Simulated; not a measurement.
# Counting the atoms in a cell of MnS

MnS in the cubic space group Pm3̄m, with a = 2.982 Å. Cell and atoms were relaxed with PBEsol.

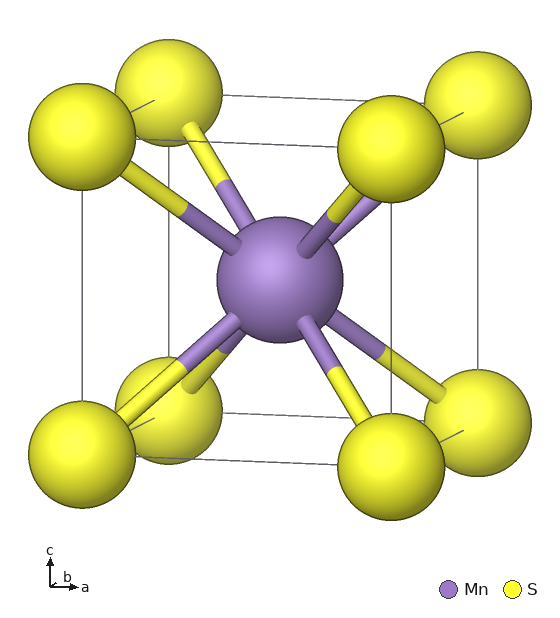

An atom on a face belongs half to this cell, one on an edge a quarter and one at a corner an eighth, since the neighbouring cells share it. That gives:

| element | place | drawn | share of each | atoms |
| --- | --- | --- | --- | --- |
| Mn | inside | 1 | 1 | 1 |
| S | at a corner | 8 | 1/8 | 1 |

So the cell holds 1 Mn and 1 S, which is one formula unit of MnS.

Its volume is 26.52 Å³ and the atoms in it weigh 87.00 u, so the density is 87.00 × 1.6605 / 26.52 = 5.45 g/cm³.

The structure is taken as given: this run doesn't tell whether it is the form that the compound takes at room conditions.

The run (cell relaxation, PBEsol, spin-polarised, MnS, 4 atoms, k-mesh 14×14×14, cutoff 420 eV) took 25 s on 4 threads of Arm Neoverse V1, shared host.
